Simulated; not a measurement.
## Run report: Ta8H, geometry relaxation (part 1 of 2)

The run: geometry relaxation of Ta8H (Fm-3m, 9 atoms in the cell). Method and program: DFT PBE, scalar-relativistic, plane waves, PAW, no spin polarisation.

The structure derives from an entry of the Crystallography Open Database. It belongs to a series of runs on one base structure; here: 1 H put on empty site 1 of 8 host cells, relaxed.

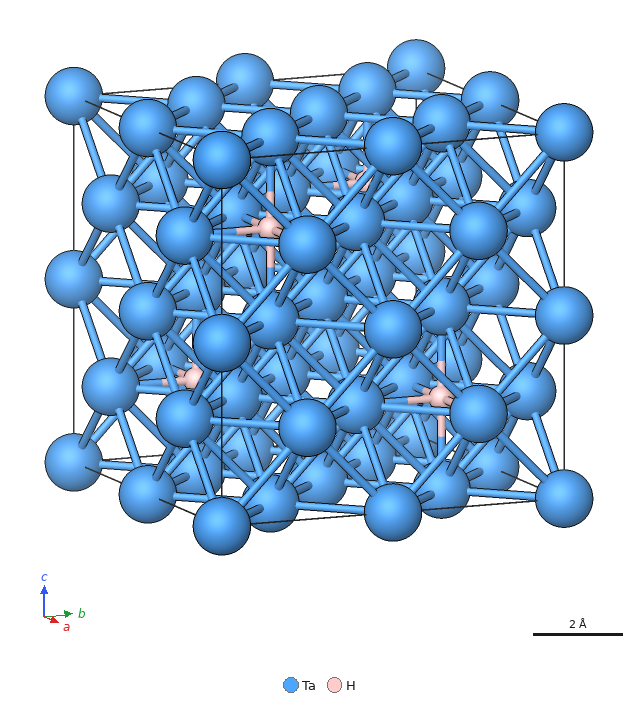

**Figure 1.** The starting structure (ball-and-stick view of the cell 4 times as large as that of the calculation, set on its symmetry axes, seen slightly off an axis). Near neighbours in the crystal (not all of them lie inside the picture): Ta has 12 Ta at 2.99 Å; Ta has 1 H at 2.11 Å and 12 Ta at 2.99 Å; H has 6 Ta at 2.11 Å.

## Input file
```yaml
crystal:
  lattice:
    - [0.0, 4.2225497071, 4.2225497071]
    - [4.2225497071, 0.0, 4.2225497071]
    - [4.2225497071, 4.2225497071, 0.0]
  atoms:
    - { symbol: Ta, position: [0.0, 0.0, 0.0] }
    - { symbol: Ta, position: [0.0, 0.0, 0.5] }
    - { symbol: Ta, position: [0.0, 0.5, 0.0] }
    - { symbol: Ta, position: [0.0, 0.5, 0.5] }
    - { symbol: Ta, position: [0.5, 0.0, 0.0] }
    - { symbol: Ta, position: [0.5, 0.0, 0.5] }
    - { symbol: Ta, position: [0.5, 0.5, 0.0] }
    - { symbol: Ta, position: [0.5, 0.5, 0.5] }
    - { symbol: H, position: [0.25, 0.25, 0.25] }
basis:
  ecutwfc: 420
kpoints:
  mp_grid: { grid: [4, 4, 4] }
hamiltonian:
  xc: pbe
scf:
  occupations: { method: gaussian, width: 0.1 }
output:
  forces: true
  stress: true
  eigenvalues: true
relax:
  adjacent_minimum: "off"
  f_tol: 0.0325
  max_steps: 70
  cell: { stress_tol: 0.24 }
```

Machine: 2 threads of Arm Neoverse V2, 24 GiB of memory available, shared host.

Command:
```bash
dft run input.yaml --threads 2 --pin off --max-ram 5120MiB --backend cpu --events-out ev --progress --plain --runs-dir out
```

## The program's output
```
Engine: dft, aarch64-unknown-linux-gnu
Pseudopotentials: kind: paw
Pseudopotential: Ta, paw, valence charge 13, recommended cutoff 420 eV (normal), Ta.paw
Pseudopotential: H, paw, valence charge 1, recommended cutoff 420 eV (normal), H.paw
Functional definition: PBE
  parameter kappa = 0.804
  parameter beta = 0.06672455060314922
  exchange = pbe_x(kappa = kappa, mu = beta*pi^2/3)
  correlation = pbe_c(beta = beta)
Crystal: 9 atoms, lattice volume = 150.575 Å³
Basis set: ecut = 420 eV, 2891 PW (Γ), exchange–correlation on 80×80×80 points (8 copies of the dense FFT grid, shifted against one another)
Bands: 63, of which v1, the nominal top of the filled ones, is band 53 counted from 1 (52 counted from 0)
Symmetry: 48 space group operations
Space group: Fm-3m (ITA 225), of the structure as read, at distance tolerance 5.3e-5 Å
k-points: 8 of 64
Non-local potential: Ta, projectors of the file, l = 0: 3, l = 1: 2, l = 2: 2, l = 3: 1
Non-local potential: H, projectors of the file, l = 0: 2, l = 1: 1
PAW form: soft (Blöchl's): semilocal exchange-correlation on the pseudo side does not see the compensation charge
PAW one-centre angular grid: Ta, 590 points (default); XC on 64 Gauss nodes
PAW one-centre angular grid: H, 110 points (default); XC on 64 Gauss nodes
Initial density: superposition of atomic densities (neutral atoms: chi_scale 0, normalization atom), corrected by the library's trained network
Initial wavefunctions: pseudopotential atomic-orbital guess
Functional: x = pbe(κ = 0.804, μ = 0.2195149727645171), c = pbe(β = 0.06672455060314922)
SCF iter   1: F=—  HF=-79472.230984 eV  |F-HF|=—  |Δ(HF+E_count)|=         —  Δρ=4.66e-3  dr2=2.10e-2  ethr=1.77e-3  ⟨swp⟩=6.2  Hψ=1976  notcnv=0
preconditioner: auto → Kerker (q_TF=auto, 2.569 Å⁻¹)  [metal: Δε(μ)=0.026 eV  Ē_g=3.889 eV  σ=0.100 eV  W_gap=0.14  n_scr=50 (ndim 8)  ℏωp=19.4 eV  f_vac=0.000  D(μ)=14.98/eV (n_scr^D=180)]
SCF iter   2: F=—  HF=-79472.229111 eV  |F-HF|=—  |Δ(HF+E_count)|=   1.87e-3  Δρ=2.88e-3  dr2=8.25e-3  ethr=2.00e-5  ⟨swp⟩=1.8  Hψ=633  notcnv=0
SCF iter   3: F=—  HF=-79472.228918 eV  |F-HF|=—  |Δ(HF+E_count)|=   1.93e-4  Δρ=2.52e-4  dr2=6.67e-5  ethr=7.86e-6  ⟨swp⟩=2.0  Hψ=629  notcnv=0
SCF iter   4: F=—  HF=-79472.228899 eV  |F-HF|=—  |Δ(HF+E_count)|=   1.90e-5  Δρ=8.36e-5  dr2=1.38e-5  ethr=6.35e-8  ⟨swp⟩=2.4  Hψ=794  notcnv=0
SCF iter   5: F=—  HF=-79472.228898 eV  |F-HF|=—  |Δ(HF+E_count)|=   1.23e-6  Δρ=2.39e-5  dr2=1.79e-6  ethr=1.32e-8  ⟨swp⟩=2.0  Hψ=648  notcnv=0
SCF iter   6: F=—  HF=-79472.228898 eV  |F-HF|=—  |Δ(HF+E_count)|=   2.37e-7  Δρ=6.81e-6  dr2=1.23e-7  ethr=1.71e-9  ⟨swp⟩=2.0  Hψ=594  notcnv=0
SCF iter   7: F=-79472.228898 eV  HF=-79472.228898 eV  |F-HF|=1.94e-9  |Δ(HF+E_count)|=   2.42e-8  Δρ=1.48e-6  dr2=3.71e-9  ethr=9.52e-11  ⟨swp⟩=8.9  Hψ=1803  notcnv=0
SCF 1 converged in 7 iterations: F = -79472.228898 eV  dr2 = 3.71e-9
  greatest PAW one-centre occupation: 0.999 electrons in one spin orbital (limit 2), on the Ta atom at site 7 (counted from 0), in its partial waves of l = 0
relax step   1: F+E_penalty+E_count = -79472.22889791 eV  Δ(F+E_penalty+E_count) = +0.000e0 eV  max|allowed force component| = 6.397e-1 eV/Å  Δτ_max = 0.0000 Å  P = +3.125 GPa  Ω = 150.575 Å³  (7 SCF iters, dr2 threshold 1.00e-7 eV, accepted)
Crystal: 9 atoms, lattice volume = 160.555 Å³
Basis set: ecut = 420 eV, 3119 PW (Γ), exchange–correlation on 80×80×80 points (8 copies of the dense FFT grid, shifted against one another)
Initial density: handed on by an earlier stage of this run
Initial wavefunctions: those handed on with the density
iter 1 solved again at ethr=1.14e-3 eV; its pass at ethr=3.10e-3 eV (dr2=1.20e0 eV) is discarded
SCF iter   1: F=—  HF=-79471.629297 eV  |F-HF|=—  |Δ(HF+E_count)|=         —  Δρ=1.60e-2  dr2=1.20e0  ethr=1.14e-3  ⟨swp⟩=1.2  Hψ=2864  notcnv=0
preconditioner: auto → Kerker (q_TF=auto, 2.542 Å⁻¹)  [metal: Δε(μ)=0.046 eV  Ē_g=3.626 eV  σ=0.100 eV  W_gap=0.24  n_scr=58 (ndim 8)  ℏωp=18.8 eV  f_vac=0.000  D(μ)=11.22/eV (n_scr^D=112)]
SCF iter   2: F=—  HF=-79471.486201 eV  |F-HF|=—  |Δ(HF+E_count)|=   1.43e-1  Δρ=8.97e-3  dr2=4.11e-1  ethr=1.14e-3  ⟨swp⟩=1.1  Hψ=505  notcnv=0
SCF iter   3: F=—  HF=-79471.400629 eV  |F-HF|=—  |Δ(HF+E_count)|=   8.56e-2  Δρ=1.23e-3  dr2=6.88e-3  ethr=3.91e-4  ⟨swp⟩=2.1  Hψ=769  notcnv=0  defer=7
SCF iter   4: F=—  HF=-79471.398986 eV  |F-HF|=—  |Δ(HF+E_count)|=   1.64e-3  Δρ=3.21e-4  dr2=1.43e-4  ethr=6.55e-6  ⟨swp⟩=2.0  Hψ=702  notcnv=0  defer=8
SCF iter   5: F=—  HF=-79471.398991 eV  |F-HF|=—  |Δ(HF+E_count)|=   4.93e-6  Δρ=4.90e-5  dr2=4.04e-6  ethr=1.36e-7  ⟨swp⟩=2.1  Hψ=686  notcnv=0  defer=8
SCF iter   6: F=-79471.398990 eV  HF=-79471.398990 eV  |F-HF|=4.21e-8  |Δ(HF+E_count)|=   6.36e-7  Δρ=6.84e-6  dr2=7.08e-8  ethr=8.57e-10  ⟨swp⟩=11.6  Hψ=2184  notcnv=0
SCF 2 converged in 6 iterations: F = -79471.398990 eV  dr2 = 7.08e-8
  greatest PAW one-centre occupation: 0.999 electrons in one spin orbital (limit 2), on the Ta atom at site 4 (counted from 0), in its partial waves of l = 0
relax step   2: F+E_penalty+E_count = -79471.39899004 eV  Δ(F+E_penalty+E_count) = +8.299e-1 eV  max|allowed force component| = 2.254e0 eV/Å  Δτ_max = 0.1258 Å  P = -6.669 GPa  Ω = 160.555 Å³  energy of the carried Pulay correction = -4.668e-3 eV  (6 SCF iters, dr2 threshold 9.00e-7 eV, rejected (line search))
Crystal: 9 atoms, lattice volume = 153.676 Å³
Basis set: ecut = 420 eV, 2975 PW (Γ), exchange–correlation on 80×80×80 points (8 copies of the dense FFT grid, shifted against one another)
iter 1 solved again at ethr=5.50e-4 eV; its pass at ethr=3.10e-3 eV (dr2=5.77e-1 eV) is discarded
SCF iter   1: F=—  HF=-79472.415819 eV  |F-HF|=—  |Δ(HF+E_count)|=         —  Δρ=1.20e-2  dr2=6.02e-1  ethr=5.50e-4  ⟨swp⟩=1.1  Hψ=2520  notcnv=0
preconditioner: auto → Kerker (q_TF=auto, 2.560 Å⁻¹)  [metal: Δε(μ)=0.041 eV  Ē_g=3.832 eV  σ=0.100 eV  W_gap=0.23  n_scr=58 (ndim 8)  ℏωp=19.2 eV  f_vac=0.000  D(μ)=14.93/eV (n_scr^D=180)]
SCF iter   2: F=—  HF=-79472.338254 eV  |F-HF|=—  |Δ(HF+E_count)|=   7.76e-2  Δρ=6.66e-3  dr2=2.01e-1  ethr=5.50e-4  ⟨swp⟩=1.2  Hψ=507  notcnv=0
SCF iter   3: F=—  HF=-79472.298096 eV  |F-HF|=—  |Δ(HF+E_count)|=   4.02e-2  Δρ=2.25e-3  dr2=2.65e-2  ethr=1.91e-4  ⟨swp⟩=2.0  Hψ=732  notcnv=0
SCF iter   4: F=—  HF=-79472.293815 eV  |F-HF|=—  |Δ(HF+E_count)|=   4.28e-3  Δρ=5.45e-4  dr2=3.07e-4  ethr=2.52e-5  ⟨swp⟩=2.0  Hψ=712  notcnv=0  defer=1
SCF iter   5: F=—  HF=-79472.293768 eV  |F-HF|=—  |Δ(HF+E_count)|=   4.65e-5  Δρ=7.10e-5  dr2=7.44e-6  ethr=2.92e-7  ⟨swp⟩=2.0  Hψ=679  notcnv=0  defer=1
SCF iter   6: F=—  HF=-79472.293750 eV  |F-HF|=—  |Δ(HF+E_count)|=   1.81e-5  Δρ=1.69e-5  dr2=4.57e-7  ethr=7.09e-9  ⟨swp⟩=2.1  Hψ=777  notcnv=0  defer=1
SCF iter   7: F=—  HF=-79472.293750 eV  |F-HF|=—  |Δ(HF+E_count)|=   8.18e-8  Δρ=3.10e-6  dr2=1.31e-8  ethr=4.35e-10  ⟨swp⟩=2.2  Hψ=830  notcnv=0  defer=1
SCF iter   8: F=-79472.293750 eV  HF=-79472.293750 eV  |F-HF|=2.04e-10  |Δ(HF+E_count)|=   2.10e-9  Δρ=5.53e-7  dr2=5.08e-10  ethr=1.97e-12  ⟨swp⟩=10.5  Hψ=2229  notcnv=0
SCF 3 converged in 8 iterations: F = -79472.293750 eV  dr2 = 5.08e-10
  greatest PAW one-centre occupation: 0.999 electrons in one spin orbital (limit 2), on the Ta atom at site 6 (counted from 0), in its partial waves of l = 0
relax step   3: F+E_penalty+E_count = -79472.29374985 eV  Δ(F+E_penalty+E_count) = -6.485e-2 eV  max|allowed force component| = 3.745e-2 eV/Å  Δτ_max = 0.0272 Å  P = -1.141 GPa  Ω = 153.676 Å³  energy of the carried Pulay correction = -1.483e-3 eV  (8 SCF iters, accepted)
Crystal: 9 atoms, lattice volume = 152.823 Å³
iter 1 solved again at ethr=1.91e-7 eV; its pass at ethr=3.10e-3 eV (dr2=2.01e-4 eV) is discarded
SCF iter   1: F=—  HF=-79472.297597 eV  |F-HF|=—  |Δ(HF+E_count)|=         —  Δρ=2.90e-4  dr2=2.00e-4  ethr=1.91e-7  ⟨swp⟩=3.1  Hψ=2439  notcnv=0
preconditioner: auto → Kerker (q_TF=auto, 2.563 Å⁻¹)  [metal: Δε(μ)=0.049 eV  Ē_g=3.836 eV  σ=0.100 eV  W_gap=0.26  n_scr=50 (ndim 8)  ℏωp=19.2 eV  f_vac=0.000  D(μ)=14.97/eV (n_scr^D=180)]
SCF iter   2: F=—  HF=-79472.297558 eV  |F-HF|=—  |Δ(HF+E_count)|=   3.83e-5  Δρ=1.67e-4  dr2=7.08e-5  ethr=1.91e-7  ⟨swp⟩=2.0  Hψ=542  notcnv=0
SCF iter   3: F=—  HF=-79472.297545 eV  |F-HF|=—  |Δ(HF+E_count)|=   1.32e-5  Δρ=2.60e-5  dr2=2.37e-6  ethr=6.74e-8  ⟨swp⟩=2.0  Hψ=665  notcnv=0
SCF iter   4: F=-79472.297545 eV  HF=-79472.297545 eV  |F-HF|=7.83e-8  |Δ(HF+E_count)|=   3.16e-7  Δρ=1.09e-5  dr2=1.89e-7  ethr=8.57e-10  ⟨swp⟩=6.1  Hψ=1926  notcnv=0
SCF 4 converged in 4 iterations: F = -79472.297545 eV  dr2 = 1.89e-7
relax step   4: F+E_penalty+E_count = -79472.29754485 eV  Δ(F+E_penalty+E_count) = -3.795e-3 eV  max|allowed force component| = 1.263e-3 eV/Å  Δτ_max = 0.0014 Å  P = -0.066 GPa  Ω = 152.823 Å³  energy of the carried Pulay correction = -1.078e-3 eV  (4 SCF iters, dr2 threshold 9.00e-7 eV, accepted)
Basis set: ecut = 420 eV, 2975 PW (Γ), exchange–correlation on 90×90×90 points (8 copies of the dense FFT grid, shifted against one another)
Initial wavefunctions: pseudopotential atomic-orbital guess (no wavefunctions were taken with the density)
iter 1 solved again at ethr=2.52e-8 eV; its pass at ethr=3.10e-3 eV (dr2=2.65e-5 eV) is discarded
SCF iter   1: F=—  HF=-79472.298334 eV  |F-HF|=—  |Δ(HF+E_count)|=         —  Δρ=2.64e-4  dr2=2.53e-6  ethr=2.52e-8  ⟨swp⟩=3.9  Hψ=3415  notcnv=0
preconditioner: auto → Kerker (q_TF=auto, 2.563 Å⁻¹)  [metal: Δε(μ)=0.050 eV  Ē_g=3.836 eV  σ=0.100 eV  W_gap=0.27  n_scr=50 (ndim 8)  ℏωp=19.2 eV  f_vac=0.000  D(μ)=14.97/eV (n_scr^D=180)]
SCF iter   2: F=—  HF=-79472.298623 eV  |F-HF|=—  |Δ(HF+E_count)|=   2.89e-4  Δρ=1.34e-4  dr2=6.77e-7  ethr=2.41e-9  ⟨swp⟩=1.0  Hψ=504  notcnv=0
SCF iter   3: F=—  HF=-79472.298669 eV  |F-HF|=—  |Δ(HF+E_count)|=   4.61e-5  Δρ=2.23e-6  dr2=1.44e-8  ethr=6.44e-10  ⟨swp⟩=1.0  Hψ=504  notcnv=0
SCF iter   4: F=—  HF=-79472.298669 eV  |F-HF|=—  |Δ(HF+E_count)|=   4.09e-9  Δρ=1.35e-6  dr2=2.69e-9  ethr=1.97e-12  ⟨swp⟩=7.1  Hψ=1838  notcnv=0
SCF iter   5: F=-79472.298669 eV  HF=-79472.298669 eV  |F-HF|=5.82e-11  |Δ(HF+E_count)|=   1.16e-9  Δρ=2.52e-7  dr2=7.26e-11  ethr=1.97e-12  ⟨swp⟩=4.0  Hψ=1463  notcnv=0
SCF 5 converged in 5 iterations: F = -79472.298669 eV  dr2 = 7.26e-11
relax step   5: F+E_penalty+E_count = -79472.29866894 eV  Δ(F+E_penalty+E_count) = -1.124e-3 eV  max|allowed force component| = 1.161e-3 eV/Å  Δτ_max = 0.0000 Å  P = -0.059 GPa  Ω = 152.823 Å³  stress off target by 5.88e-2 GPa  SCF on the basis re-selected at this cell (its energy is not comparable with the rows above)  (5 SCF iters)
```

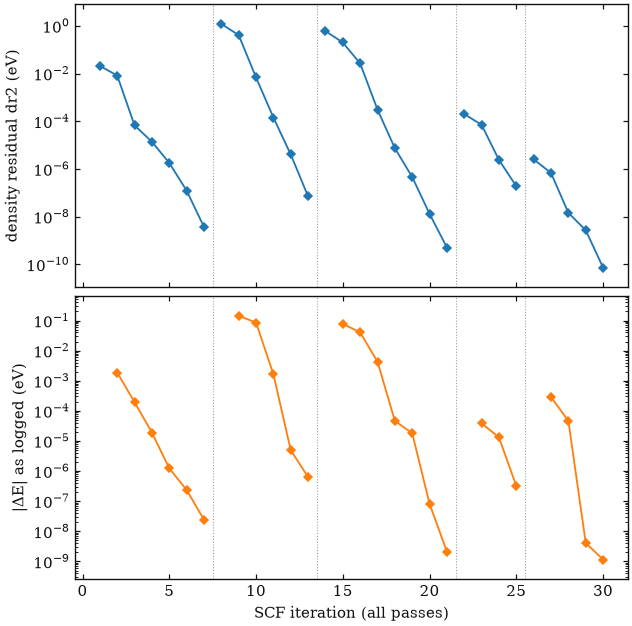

**Figure 2.** Convergence of the self-consistent field: density residual dr2 and size of the energy change against the SCF iteration. The dotted lines part the SCF passes of the relaxation: geometry steps, rejected trials and re-solves on a re-selected basis. The 5 passes take 4 to 8 iterations each, 30 in all.

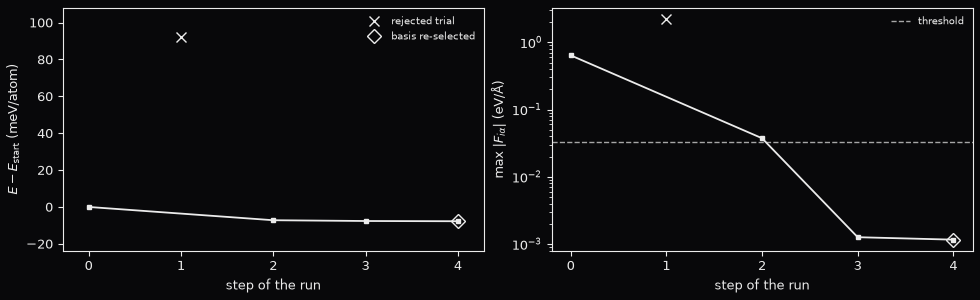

**Figure 3.** Progress of the relaxation, step by step (the first geometry is step 0 here and step 1 in the log).

The PBE cell relaxation behind this (9 atoms in its input) took 14 s (wall time) on 2 threads of Arm Neoverse V2. The machine was shared, so the time is rough. The program was a development build.
